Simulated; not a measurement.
# NaS (Fm-3m): convergence test of the k-point mesh from a Python script

How fine a k-point mesh does NaS (Fm-3m) need? Aim: a convergence test of the k-point mesh, for NaS (Fm-3m), run from a script.

All numbers are computed with an electronic-structure code through its Python package. Level of theory: DFT PBEsol+D3(BJ), plane waves, PAW.

**1. The system**

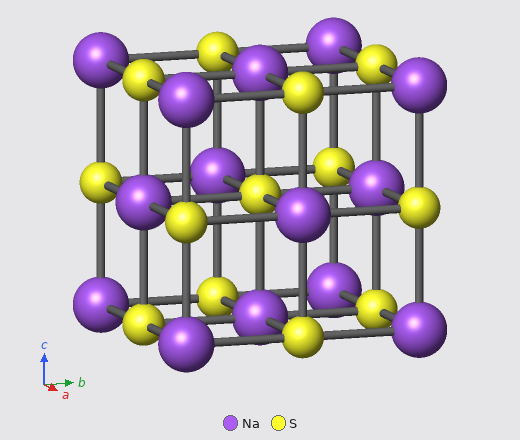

The starting structure, viewed slightly off an axis; sodium purple, sulfur yellow. The cell is the conventional one. Atoms on cell faces are repeated.

The script reads POSCAR:

```text
NaS
1.0
   0.00000000    2.86999000    2.86999000
   2.86999000    0.00000000    2.86999000
   2.86999000    2.86999000    0.00000000
Na S
1 1
Direct
   0.00000000    0.00000000    0.00000000
   0.50000000    0.50000000    0.50000000
```

**2. The script**

File run_kconv.py:

```python
import csv

import dft as az
from ase.io import read


def main() -> None:
    atoms = read("POSCAR", format="vasp")
    system = az.Crystal.from_ase(atoms)

    calc = (
        system.calculation()
        .functional(az.Functional.PBESOL, dispersion="d3bj")
        .occupations("fermi_dirac")
        .basis(450)
    )

    rows = []
    for value in [0.8, 0.6, 0.5, 0.4, 0.33]:
        summary = calc.kpoints(spacing=value).run(threads=1).report
        rows.append((value, summary["free_energy_ev"] / len(summary["lattice"]["sites"]), summary["n_iterations"], summary["n_kpoints"]))

    with open("kconv.csv", "w", newline="") as handle:
        writer = csv.writer(handle)
        writer.writerow(["spacing (1/A)", "F/atom (eV)", "iterations", "k-points"])
        writer.writerows([round(v, 5) if isinstance(v, float) else v for v in row] for row in rows)

    for row in rows[:-1]:
        shift = 1000 * (row[1] - rows[-1][1])
        print(f"{row[0]}: {shift:+.2f} meV/atom" + ("  (within 2 meV)" if abs(shift) < 2 else ""))


if __name__ == "__main__":
    main()
```

**3. Running it**

Run with:

```
$ python run_kconv.py
```

What it wrote:

```text
0.8: -16.96 meV/atom
0.6: -16.59 meV/atom
0.5: -16.59 meV/atom
0.4: -6.31 meV/atom
```

Wall time 1.9 s (1 thread, shared host).

kconv.csv, as written:

```csv
spacing (1/A),F/atom (eV),iterations,k-points
0.8,-1180.91231,7,4
0.6,-1180.91193,7,8
0.5,-1180.91193,7,8
0.4,-1180.90166,7,10
0.33,-1180.89535,7,16
```

**4. What each run gave**

One row for each of the 5 runs:

```csv
run,k spacing,energy from run 5 (meV/atom),SCF cycles,CPU time (s)
1,0.8,-16.96,7,0.18
2,0.6,-16.59,7,0.2
3,0.5,-16.59,7,0.17
4,0.4,-6.31,7,0.19
5,0.33,0.00,7,0.25
```

Energies are free energies F = E - TS of the smeared occupations. 

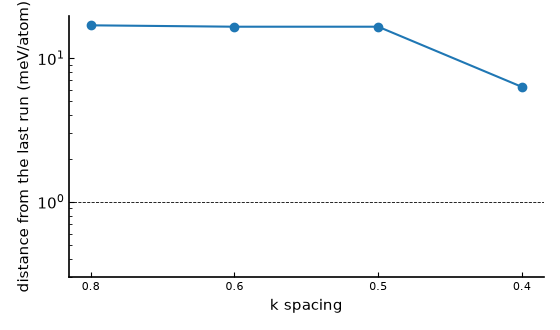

How far each run lies from the last one; the dashed line marks 1 meV/atom.

**5. Summary of results**

| quantity | value |
| --- | --- |
| runs compared | 5 |
| last run but one, from the last | -6.31 meV/atom |
| within 5 meV/atom of the last run from | no earlier run |

In words: The last two runs still differ by 6.3 meV/atom, so the sweep hasn't reached convergence. What to keep in mind:
- The cell holds an odd number of electrons and is run without spin, so a magnetic state may lie lower.
- Dispersion corrections can be several per cent off in the lattices and pressures of metals.
- The smearing is wide enough that free energy and stress hold a thermal part of the electrons.
- The structure comes from a database of computed cells and needn't be a stable or known phase.
- Shifts are counted from the finest mesh, which is itself no proven limit.
